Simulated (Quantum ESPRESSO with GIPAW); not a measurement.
# 13C assignment in Al4C3

The values are calculated: DFT, PBEsol, plane-wave PAW (pslibrary 1.0.0 recipes), scalar-relativistic, GIPAW shieldings (Quantum ESPRESSO with GIPAW, a patched development version). Shifts follow from reference lines fitted to measured solids with this functional and these files. 13C: δ = (162.2 − σ), zero at TMS, fitted to 5 measured values, from C, Li2CO3, MgCO3, Na2CO3 and SiC, with a scatter of 0.85 ppm r.m.s., on σ without the shape term. Kinds of site that fitted badly were split off after the misses were seen, so the scatter is that of the points kept. Spans are on the shift scale.

```cif
data_structure
_symmetry_space_group_name_H-M 'P 1'
_symmetry_Int_Tables_number 1
_cell_length_a 8.5456
_cell_length_b 8.5456
_cell_length_c 8.5456
_cell_angle_alpha 22.464
_cell_angle_beta 22.464
_cell_angle_gamma 22.464
_cell_volume 79.92
loop_
_atom_site_label
_atom_site_type_symbol
_atom_site_fract_x
_atom_site_fract_y
_atom_site_fract_z
_atom_site_occupancy
Al1 Al 0.70650 0.70650 0.70650 1
Al2 Al 0.29350 0.29350 0.29350 1
Al3 Al 0.87006 0.87006 0.87006 1
Al4 Al 0.12994 0.12994 0.12994 1
C5 C 0.00000 0.00000 0.00000 1
C6 C 0.78330 0.78330 0.78330 1
C7 C 0.21670 0.21670 0.21670 1
```

The cell is an entry of the Crystallography Open Database; it need not be the form that is stable at ambient conditions. The coordinates shown are those after relaxation (atoms relaxed).

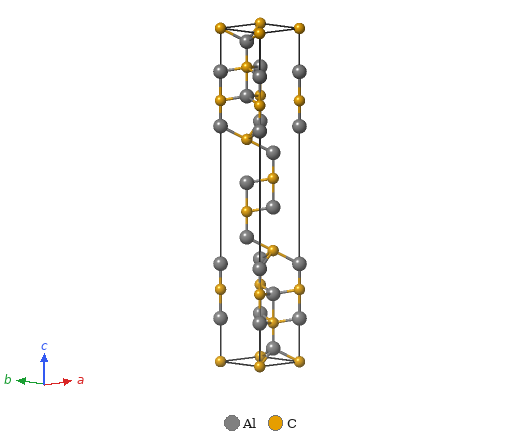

The structure (aluminium grey, carbon orange). Bonds to atoms that aren't drawn are left out. Some periodic images of atoms are drawn too.

The C sites:

| site | atom no. | atoms in cell | site symmetry | surroundings | bonds (Å) |
| --- | --- | --- | --- | --- | --- |
| C(1) | 5 | 1 | -3m | CAl6 | 2.164 |
| C(2) | 6 | 2 | 3m | CAl5 | 1.92 to 2.17 |

The lines to be assigned:

| line | δ_iso (ppm) | relative area | span (ppm) | skew |
| --- | --- | --- | --- | --- |
| A | 59.7 | 1 | 36.6 | 1.00 |
| B | 43.9 | 2 | 1.8 | 1.00 |

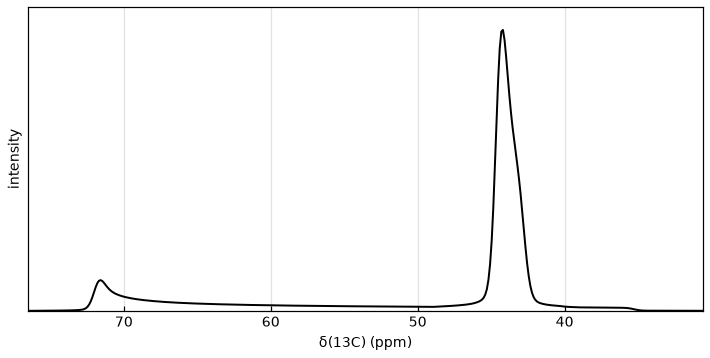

Simulated spectrum: 13C static powder, 11.7 T (125.3 MHz), lines broadened by 0.8 ppm; rigid lattice, with dipolar and J couplings left out. Most prominent maxima (ppm: height): 44.2: 1.00.

**Question.** Which site gives which line?

A: A is C(1) (CAl6); B is C(2) (CAl5). The areas settle A and B, whose multiplicities are unique. The bonded neighbours set the region: A with Al6; B with Al5.

Wall times in the study that this comes from, which may hold more runs than are used here (PBEsol, Al4C3, 7 atoms, k-mesh 10×10×10, cutoff 55 Ry), all on 4 MPI ranks of Arm Neoverse V1, shared host:

| program | run | wall time |
| --- | --- | --- |
| Quantum ESPRESSO's pw.x | SCF | 7.8 min |
| Quantum ESPRESSO's gipaw.x | NMR shieldings | 54 min |

Each time is that of one step. Some steps read the files of earlier runs, which need not all be listed here.

[Banner, clock, file and message-heading lines were taken out of the pw.x and gipaw.x logs.]

[Logs are printed without paths, hosts, clocks, repeated set-up lines and the standing remarks that a program may print on its own settings, such as how far it seeks lower states.]

[Hosts, paths, dates, database ids (printed as entryN), source tags and the programs' standing remarks are cut or masked in the printed files.]

[This study's Quantum ESPRESSO runs used a patched development version (8.0dev).]
